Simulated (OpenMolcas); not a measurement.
# Multiconfigurational calculation for Cr⁴⁺

Cr⁴⁺, among 4 point charges of −2.5 e at 2.12 Å, tetrahedron (Td), whose field is part of the energies. Computed at this level: state-averaged CASSCF, active space 2 electrons in the shell 3d, basis ANO-RCC-VDZP, DKH2 scalar Hamiltonian, spin-orbit coupling by RASSI with atomic mean-field integrals (OpenMolcas).

## Input
```
&GATEWAY
Coord
1

Cr 0.0 0.0 0.0
Basis=ANO-RCC-VDZP
Group=NoSym
NoMove
AngMom=0.0 0.0 0.0
AMFI
XField
4 Angstrom 0
1.223983 1.223983 1.223983 -2.500000
1.223983 -1.223983 -1.223983 -2.500000
-1.223983 1.223983 -1.223983 -2.500000
-1.223983 -1.223983 1.223983 -2.500000
&SEWARD
&RASSCF
FileOrb=start.orb
Symmetry=1
Spin=3
nActEl=2 0 0
Inactive=9
Ras2=5
CIRoot=10 10 1
SDav=10
CIMx=300
Iter=120 100
PrWF=0.3
OrbListing=Nothing
MaxOrb=0
>>> COPY $Project.JobIph JOB001
&RASSCF
FileOrb=start.orb
Symmetry=1
Spin=1
nActEl=2 0 0
Inactive=9
Ras2=5
CIRoot=15 15 1
SDav=15
CIMx=300
Iter=120 100
PrWF=0.3
OrbListing=Nothing
MaxOrb=0
>>> COPY $Project.JobIph JOB002
&RASSI
NrOfJobIphs=2 10 15
1 2 3 4 5 6 7 8 9 10
1 2 3 4 5 6 7 8 9 10 11 12 13 14 15
IphNames
JOB001
JOB002
EJob
SpinOrbit
DIPRint=1.0
SOCoupling=1000.0
Subsets=2
Property=9
'ANGMOM' 1 'ANGMOM' 2 'ANGMOM' 3 'MLTPL  1' 1 'MLTPL  1' 2 'MLTPL  1' 3
'AMFI' 1 'AMFI' 2 'AMFI' 3
SOProperty=3
'ANGMOM' 1 'ANGMOM' 2 'ANGMOM' 3
```

The file start.orb holds starting orbitals from an earlier step. A driver script formed the levels outside the program, from RASSI's spin-orbit matrix and the active-space energies, averaged over the components of each term or state.

## Log (extracts)
```
--- SEWARD ---
Basis set label: CR.ANO-RCC...5S4P2D1F.

      Electronic valence basis set:
      ------------------
      Associated Effective Charge  24.000000 au
      Associated Actual Charge     24.000000 au
      Nuclear Model: Point charge

      Shell  nPrim  nBasis  Cartesian Spherical Contaminant
         s      21       5        X
         p      15       4        X
         d      10       2                 X
         f       6       1                 X
                  Relativistic Douglas-Kroll-Hess integrals:
                    - DKH order of Hamiltonian: 2
                    - DKH order of Properties : 0
                  Atomic mean-field integrals
--- RASSCF ---
Wave function specifications:
      -----------------------------

      Number of closed shell electrons          18
      Number of electrons in active shells       2
      Max number of holes in RAS1 space          0
      Max nr of electrons in RAS3 space          0
      Number of inactive orbitals                9
      Number of active orbitals                  5
      Number of secondary orbitals              20
      Spin quantum number                      1.0
      State symmetry                             1
Orbital specifications:
      -----------------------

      Symmetry species                           1
                                                 a
      Frozen orbitals                            0
      Inactive orbitals                          9
      Active orbitals                            5
      RAS1 orbitals                              0
      RAS2 orbitals                              5
      RAS3 orbitals                              0
      Secondary orbitals                        20
      Deleted orbitals                           0
      Number of basis functions                 34
      Number of CSFs                            10
      Number of root(s) required                10
      Iter CI   SX   CI       RASSCF       Energy    max ROT     max BLB   max BLB  Level Ln srch  Step   QN
          iter iter root      energy       change     param      element    value   shift minimum  type update
 Nr of preliminary CI iterations:   1
      Total energies have been shifted. Add                -1000.00 au
        1   1    7    0   -55.50816550    0.00E+00  -2.89E-01*   7  20 1 -5.93E-01*  0.00   0.00    SX    NO
        2   1    7    0   -55.94598890   -4.38E-01*  3.24E-02    8  21 1  1.76E-01*  0.03   0.00    SX    NO
        3   1    6    0   -55.95723500   -1.12E-02* -2.51E-02    8  21 1 -2.95E-02*  0.00   0.00    SX    NO
        4   1    6    0   -55.95833635   -1.10E-03*  1.16E-02    9  22 1  1.57E-02*  0.00   0.00    SX    NO
        5   1    6    0   -55.95855449   -2.18E-04* -5.46E-03    7  20 1 -7.09E-03*  0.00   0.65    QN   YES
        6   1    5    0   -55.95864668   -9.22E-05* -5.57E-04    9  22 1 -5.18E-04*  0.00   1.02    QN   YES
        7   1    5    0   -55.95864710   -4.26E-07*  2.27E-04    9  22 1  2.28E-04*  0.00   0.68    QN   YES
        8   1    4    0   -55.95864724   -1.34E-07* -4.63E-06    9  10 1  1.80E-05   0.00   1.01    QN   YES
        9   1    3    0   -55.95864724   -3.50E-10   2.09E-06    7  11 1  5.59E-06   0.00   1.40    QN   YES
      Convergence after  9 iterations
       10   1    3    0   -55.95864724   -3.23E-11   2.09E-06    6  16 1 -5.71E-08   0.00   1.40    QN   YES
      Natural orbitals and occupation numbers for root  1
      sym 1:   1.000000   1.000000  -0.000000  -0.000000   0.000000
      Natural orbitals and occupation numbers for root  2
      sym 1:   0.887217   0.112783   0.887217   0.000000   0.112783
      Natural orbitals and occupation numbers for root  3
      sym 1:   0.947315   0.947315   0.052685  -0.000000   0.052685
::    RASSCF root number  1 Total energy:  -1055.99145100
::    RASSCF root number  2 Total energy:  -1055.98586654
::    RASSCF root number  3 Total energy:  -1055.98586654
::    RASSCF root number  4 Total energy:  -1055.98586654
::    RASSCF root number  5 Total energy:  -1055.98142904
::    RASSCF root number  6 Total energy:  -1055.98142904
::    RASSCF root number  7 Total energy:  -1055.98142904
::    RASSCF root number  8 Total energy:  -1055.89771155
::    RASSCF root number  9 Total energy:  -1055.89771155
::    RASSCF root number 10 Total energy:  -1055.89771155
--- RASSCF ---
Wave function specifications:
      -----------------------------

      Number of closed shell electrons          18
      Number of electrons in active shells       2
      Max number of holes in RAS1 space          0
      Max nr of electrons in RAS3 space          0
      Number of inactive orbitals                9
      Number of active orbitals                  5
      Number of secondary orbitals              20
      Spin quantum number                      0.0
      State symmetry                             1
Orbital specifications:
      -----------------------

      Symmetry species                           1
                                                 a
      Frozen orbitals                            0
      Inactive orbitals                          9
      Active orbitals                            5
      RAS1 orbitals                              0
      RAS2 orbitals                              5
      RAS3 orbitals                              0
      Secondary orbitals                        20
      Deleted orbitals                           0
      Number of basis functions                 34
      Number of CSFs                            15
      Number of root(s) required                15
      Iter CI   SX   CI       RASSCF       Energy    max ROT     max BLB   max BLB  Level Ln srch  Step   QN
          iter iter root      energy       change     param      element    value   shift minimum  type update
 Nr of preliminary CI iterations:   1
      Total energies have been shifted. Add                -1000.00 au
        1   1    6    0   -55.87372127    0.00E+00  -1.34E-02   11  24 1 -6.68E-03*  0.00   0.00    SX    NO
        2   1    6    0   -55.87426601   -5.45E-04*  4.01E-03    9  21 1 -8.88E-03*  0.00   0.00    SX    NO
        3   1    6    0   -55.87432871   -6.27E-05* -2.18E-03    9  21 1  3.62E-03*  0.00   0.00    SX    NO
        4   1    5    0   -55.87434214   -1.34E-05*  1.33E-03    9  21 1 -1.67E-03*  0.00   0.00    SX    NO
        5   1    5    0   -55.87434542   -3.27E-06*  5.09E-04    9  21 1  7.87E-04*  0.00   0.66    QN   YES
        6   1    4    0   -55.87434657   -1.16E-06* -2.46E-05    9  21 1  2.16E-05   0.00   1.00    QN   YES
        7   1    4    0   -55.87434657   -9.93E-10   6.98E-06    9  21 1 -9.28E-06   0.00   0.71    QN   YES
      Convergence after  7 iterations
        8   1    4    0   -55.87434657   -2.11E-10   6.98E-06    7  11 1 -2.74E-07   0.00   0.71    QN   YES
      Natural orbitals and occupation numbers for root  1
      sym 1:   0.000224   0.289390   0.305733   0.702326   0.702326
      Natural orbitals and occupation numbers for root  2
      sym 1:   0.396674   0.107508   0.091166   0.702326   0.702326
      Natural orbitals and occupation numbers for root  3
      sym 1:   0.042852   0.537314   0.496335   0.341504   0.581994
::    RASSCF root number  1 Total energy:  -1055.91492297
::    RASSCF root number  2 Total energy:  -1055.91492297
::    RASSCF root number  3 Total energy:  -1055.91084407
::    RASSCF root number  4 Total energy:  -1055.91084407
::    RASSCF root number  5 Total energy:  -1055.91084407
::    RASSCF root number  6 Total energy:  -1055.87466686
::    RASSCF root number  7 Total energy:  -1055.87324298
::    RASSCF root number  8 Total energy:  -1055.87324298
::    RASSCF root number  9 Total energy:  -1055.87324298
::    RASSCF root number 10 Total energy:  -1055.87156710
::    RASSCF root number 11 Total energy:  -1055.87156710
::    RASSCF root number 12 Total energy:  -1055.86950380
::    RASSCF root number 13 Total energy:  -1055.86950380
::    RASSCF root number 14 Total energy:  -1055.86950380
::    RASSCF root number 15 Total energy:  -1055.70677905
--- RASSI ---
SPIN-FREE ENERGIES:
  (Shifted by EMIN (a.u.) =      -1055.9914509976)

 SF State       Relative EMIN(au)   Rel lowest level(eV)    D:o, cm**(-1)      L_eff

     1             0.0000000000        0.0000000000              0.0000         3.0
     2             0.0055844587        0.1519608639           1225.6470         3.0
     3             0.0055844587        0.1519608639           1225.6470         3.0
     4             0.0055844587        0.1519608639           1225.6470         3.0
     5             0.0100219586        0.2727113852           2199.5657         3.0
     6             0.0100219586        0.2727113852           2199.5657         3.0
     7             0.0100219586        0.2727113852           2199.5657         3.0
    11             0.0765280295        2.0824337696          16795.9611         2.0
    12             0.0765280295        2.0824337696          16795.9611         2.0
    13             0.0806069244        2.1934261552          17691.1750         2.0
    14             0.0806069244        2.1934261552          17691.1750         2.0
    15             0.0806069244        2.1934261552          17691.1750         2.0
    10             0.0937394451        2.5507802482          20573.4302         1.0
     8             0.0937394451        2.5507802482          20573.4302         1.0
     9             0.0937394451        2.5507802482          20573.4302         1.0
    16             0.1167841387        3.1778583064          25631.1558         4.0
    17             0.1182080151        3.2166039552          25943.6605         4.0
    18             0.1182080151        3.2166039552          25943.6605         4.0
    19             0.1182080151        3.2166039552          25943.6605         4.0
    20             0.1198838976        3.2622070414          26311.4742         4.0
    21             0.1198838976        3.2622070414          26311.4742         4.0
    22             0.1219472014        3.3183523995          26764.3171         4.0
    23             0.1219472014        3.3183523995          26764.3171         4.0
    24             0.1219472014        3.3183523995          26764.3171         4.0
    25             0.2846719501        7.7463183883          62478.2713         0.0
     Dipole printing threshold changed to   1.00000000E+00

++ Dipole transition strengths (spin-free states):
   -----------------------------------------------
     for osc. strength at least  1.00000000E+00

  ( Max oscillator strength is only    2.3751576775428357E-006 )
--
Eigenvalues of complex Hamiltonian:
   -----------------------------------
  (Shifted by EMIN (a.u.) =      -1055.9914509976)

 SO State       Relative EMIN(au)   Rel lowest level(eV)    D:o, cm**(-1)     J-value

     1            -0.0008634924        0.0000000000              0.0000         2.2
     2            -0.0008634924        0.0000000000              0.0000         2.0
     3            -0.0008634924        0.0000000000              0.0000         2.1
     4             0.0043793226        0.1426642634           1150.6649         2.0
     5             0.0043793226        0.1426642634           1150.6649         1.7
     6             0.0048118689        0.1544344496           1245.5978         2.4
     7             0.0053896450        0.1701565368           1372.4050         2.5
     8             0.0053896450        0.1701565368           1372.4050         2.7
     9             0.0053896450        0.1701565368           1372.4050         2.5
    10             0.0055690698        0.1750389351           1411.7842         2.8
    11             0.0055690698        0.1750389351           1411.7842         2.3
    12             0.0055690698        0.1750389351           1411.7842         2.3
    13             0.0094467765        0.2805567097           2262.8425         2.6
    14             0.0094467765        0.2805567097           2262.8425         2.7
    15             0.0094467765        0.2805567097           2262.8425         2.6
    16             0.0103535707        0.3052318374           2461.8608         2.7
    17             0.0103535707        0.3052318374           2461.8608         3.3
    18             0.0115588466        0.3380290663           2726.3883         3.5
    19             0.0115588466        0.3380290663           2726.3883         3.5
    20             0.0115588466        0.3380290663           2726.3883         1.9
    21             0.0123133808        0.3585609854           2891.9894         3.2
    22             0.0763544004        2.1012059076          16947.3686         2.0
    23             0.0763544004        2.1012059076          16947.3686         1.1
    24             0.0803215727        2.2091581639          17818.0622         1.8
    25             0.0803215727        2.2091581639          17818.0622         1.4
    26             0.0803215727        2.2091581639          17818.0622         1.5
    27             0.0921248779        2.5303424623          20408.5883         0.0
    28             0.0929687182        2.5533045263          20593.7898         0.6
    29             0.0929687182        2.5533045263          20593.7898         0.6
    30             0.0929687182        2.5533045263          20593.7898         1.0
    31             0.0947616344        2.6020922612          20987.2895         2.0
    32             0.0947616344        2.6020922612          20987.2895         1.0
    33             0.0948644882        2.6048910555          21009.8633         1.8
    34             0.0948644882        2.6048910555          21009.8633         1.8
    35             0.0948644882        2.6048910555          21009.8633         1.1
    36             0.1168069949        3.2019770799          25825.6868         3.2
    37             0.1182298326        3.2406944673          26137.9636         2.0
    38             0.1182298326        3.2406944673          26137.9636         3.5
    39             0.1182298326        3.2406944673          26137.9636         3.7
    40             0.1199088614        3.2863831669          26506.4678         2.8
    41             0.1199088614        3.2863831669          26506.4678         3.5
Weights of the five most important spin-orbit-free states for each spin-orbit state.

 SO State  Total energy (au)           Spin-free states, spin, and weights
 -------------------------------------------------------------------------------------------------------
    1        -0.000863       1 1.0  0.8701    4 1.0  0.0560    2 1.0  0.0443    3 1.0  0.0258    7 1.0  0.0017
    2        -0.000863       1 1.0  0.8701    3 1.0  0.0620    2 1.0  0.0371    4 1.0  0.0270    6 1.0  0.0016
    3        -0.000863       1 1.0  0.8701    2 1.0  0.0447    4 1.0  0.0431    3 1.0  0.0383    5 1.0  0.0017
    4         0.004379       4 1.0  0.4546    2 1.0  0.1452    3 1.0  0.1404    7 1.0  0.1270    5 1.0  0.0712
    5         0.004379       3 1.0  0.3531    2 1.0  0.3482    6 1.0  0.1120    5 1.0  0.1013    7 1.0  0.0455
    6         0.004812       4 1.0  0.3333    3 1.0  0.3333    2 1.0  0.3333    1 1.0  0.0000    7 1.0  0.0000
    7         0.005390       4 1.0  0.3629    2 1.0  0.3581    1 1.0  0.1226    7 1.0  0.0587    5 1.0  0.0427
    8         0.005390       3 1.0  0.3568    4 1.0  0.3561    1 1.0  0.1226    5 1.0  0.0682    6 1.0  0.0534
    9         0.005390       3 1.0  0.3641    2 1.0  0.3549    1 1.0  0.1226    7 1.0  0.0630    6 1.0  0.0479
   10         0.005569       3 1.0  0.4552    4 1.0  0.4526    5 1.0  0.0323    2 1.0  0.0265    6 1.0  0.0239
   11         0.005569       2 1.0  0.4678    4 1.0  0.4598    7 1.0  0.0256    6 1.0  0.0210    5 1.0  0.0191
   12         0.005569       3 1.0  0.4725    2 1.0  0.4399    7 1.0  0.0307    4 1.0  0.0218    6 1.0  0.0208
```

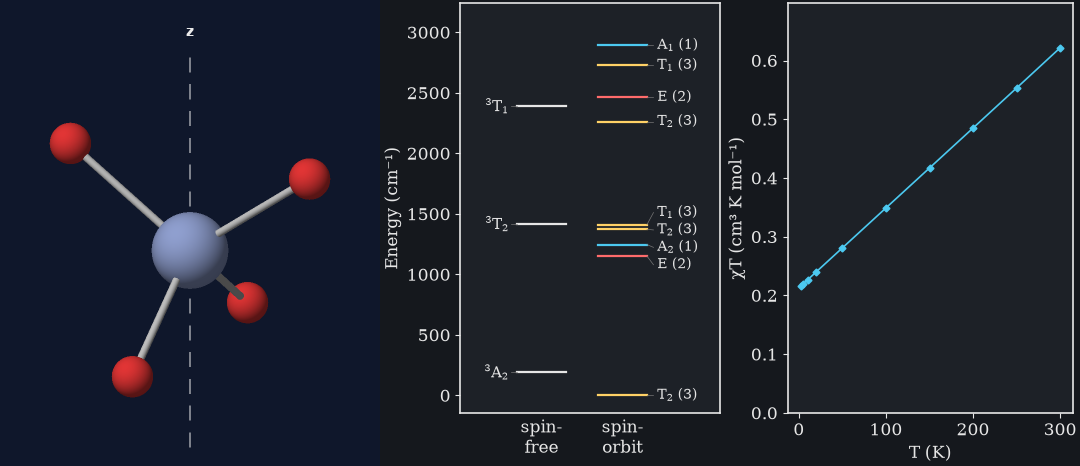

Figure 1. Cr⁴⁺ (3d²) among 4 point charges of −2.5 e at 2.12 Å, arranged as: tetrahedron (Td), with its levels and susceptibility. Labels give the representation in O, Td, D4 or D3 as the site allows (double group for half-integer spin) where it could be assigned and, in brackets, the degeneracy; spin-free states, where drawn, share the zero of the spin-orbit levels. Powder susceptibility by Van Vleck's formula. The ground level is T₂, 3-fold degenerate, 100 % from states of spin multiplicity 3. The next level lies at 1,150 cm⁻¹ (E). The lowest spin-free state is ³A₂, from the free-ion F term; of the same spin there follow at 1,230 cm⁻¹ (³T₂) and 2,200 cm⁻¹ (³T₁) above it. A ligand-field fit to the spin-free states gives |10Dq| = 1,260 cm⁻¹, B = 1,270 and C = 4,770 cm⁻¹ (rms misfit 40 cm⁻¹). χT is 0.216 cm³ K mol⁻¹ at 2 K and 0.622 at 300 K, an effective moment of 2.23 μB.

## Key numbers

| quantity | value |
| --- | --- |
| outcome | converged |
| energy of the lowest spin-free term | −1055.99145 hartree |
| energy of the lowest spin-orbit level | −1055.99231 hartree |
| largest spread among components of a term | 0.0 cm⁻¹ |
| hardware | 1 CPU thread, shared host |
| wall time | 3.3 s |

## Notes

Without dynamic correlation the splittings between terms come out too large, often by 20 to 50 %. Caveats: point charges lack covalency, field too small at true ligand charges.
